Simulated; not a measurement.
# Density of states of TiPt₃

TiPt₃ in the cubic space group Pm3̄m; a = 3.897 Å. Computed with LDA (a plane-wave cutoff of 420 eV and 10 × 10 × 10 k-points); the density of states was taken on 16 × 16 × 16 k-points. Zero is the Fermi level. Much of the empty weight without a curve is what the projection leaves unassigned; the run counts them as Pt 6p and Ti 4p, though other empty shells have a part in them.

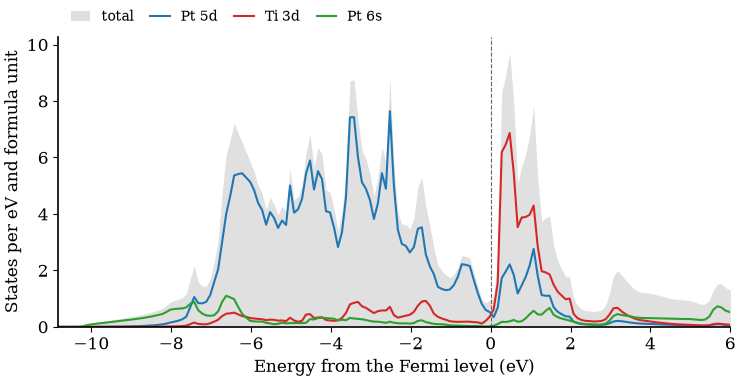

At the Fermi level lie 0.96 states per eV and formula unit, a mix of Pt 5d (47 %) and Ti 3d (45 %). The Fermi level lies at a dip of the curve, which within 1.5 eV rises to 2.8 below and 9.7 above. The highest peak of filled states in the plot, at about −2.5 eV, is mostly Pt 5d (85 %). Between −10.2 and 0 eV lie 8.9 filled Pt 5d states per atom, on average at −4.1 eV.

Spin–orbit coupling is left out; with Pt it would split and shift some states.

Measured cost: 13 s on 4 threads of Intel Xeon Platinum 8259CL at 2.50GHz (Skylake/Cascade Lake), shared host (SCF, bands and DOS, LDA, TiPt3, 4 atoms, k-mesh 10×10×10, cutoff 420 eV, dense mesh 16×16×16).
